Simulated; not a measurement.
Consider KMgH3 (Pm-3m).

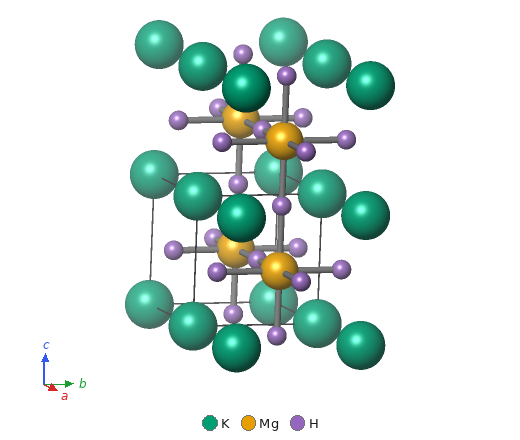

The structure (potassium teal, magnesium orange, hydrogen purple). 2×1×2 cells are drawn. Some periodic images of atoms are drawn too.

The structure is cubic, space group Pm-3m (No. 221). Conventional cell: a = 4.025 Å, b = 4.025 Å, c = 4.025 Å, α = 90.00°, β = 90.00°, γ = 90.00°. K has 12 H at 2.85 Å nearest. Nearest to Mg lie 6 H at 2.01 Å. Nearest to H lie 2 Mg at 2.01 Å and 8 H at 2.85 Å and 4 K at 2.85 Å. Farther neighbours are not listed.

```cif
data_structure
_symmetry_space_group_name_H-M 'P 1'
_symmetry_Int_Tables_number 1
_cell_length_a 4.0250
_cell_length_b 4.0250
_cell_length_c 4.0250
_cell_angle_alpha 90.000
_cell_angle_beta 90.000
_cell_angle_gamma 90.000
_cell_volume 65.21
loop_
_atom_site_label
_atom_site_type_symbol
_atom_site_fract_x
_atom_site_fract_y
_atom_site_fract_z
_atom_site_occupancy
K1 K 0.00000 0.00000 0.00000 1
Mg2 Mg 0.50000 0.50000 0.50000 1
H3 H 0.00000 0.50000 0.50000 1
H4 H 0.50000 0.00000 0.50000 1
H5 H 0.50000 0.50000 0.00000 1
```

The cell and positions come from the Crystallography Open Database and are kept as given unless a step says otherwise. PAW set soft_2, made with PBE.

Gaps computed with an electronic-structure code without a self-energy: LDA 2.06 eV, PBEsol 2.24 eV, PBE 2.45 eV and DDH-PBE0 4.42 eV.

**Question.** What gap should G0W0 on PBE give (4×4×4 mesh, 418 empty bands, screening to 200 eV, default PAW files)?

About 4.58 eV: on its mesh the run moves the gap from 2.45 eV by +2.13 eV. Among the scalar-relativistic levels given, DDH-PBE0 is nearest (−0.16 eV). Bands and cutoff are finite, so the gap is not at the basis limit. The miss can reach some tenths of an eV and take either sign; the mesh is an error of its own. The 4×4×4 mesh is coarse for this cell (its supercell is 16 Å along the shortest edge). The RPA ε∞ on it, from the PBE start, is 3.27; such meshes misread the long-range screening, most where the gap is narrow. This is the ideal cubic cell; many perovskites, halides above all, are cubic only on average, and local tilts or off-centring can widen the gap.

Measured cost of this study's runs, whether or not they are used above (KMgH3, 5 atoms, cutoff 420 eV), all on 1 × NVIDIA H100 80GB HBM3 (shared by up to 3 runs) with 3 threads of AMD EPYC 7R13 (Zen 3), shared host:

| run | level | k-mesh | empty bands | screening cutoff | frequencies | wall time |
| --- | --- | --- | --- | --- | --- | --- |
| SCF and bands | PBE | 6×6×6 | – | – | – | 2.2 s |
| G0W0 | PBE | 4×4×4 | 418 | 200 eV | contour deformation | 7.5 s |
| SCF and bands | LDA | 6×6×6 | – | – | – | 4.9 s |
| SCF and bands | PBEsol | 6×6×6 | – | – | – | 5.9 s |
| SCF and bands | dielectric-dependent PBE0 | 4×4×4 | – | – | – | 8.7 s |

[Paths, hosts, dates, memory and timing lines, banners, echoed tables and standing remarks are left out of the program output.]

[Logs are printed without paths, hosts, clocks, repeated set-up lines and the standing remarks that a program may print on its own settings, such as how far it seeks lower states.]

[Runs of the session that timed out or met a known fault of the program may be left out.]

[Cells called generated may have been cut or substituted from an entry of the Crystallography Open Database or the Materials Project.]

[Hosts, paths, dates, database ids (printed as entryN), source tags and the programs' standing remarks are cut or masked in the printed files.]
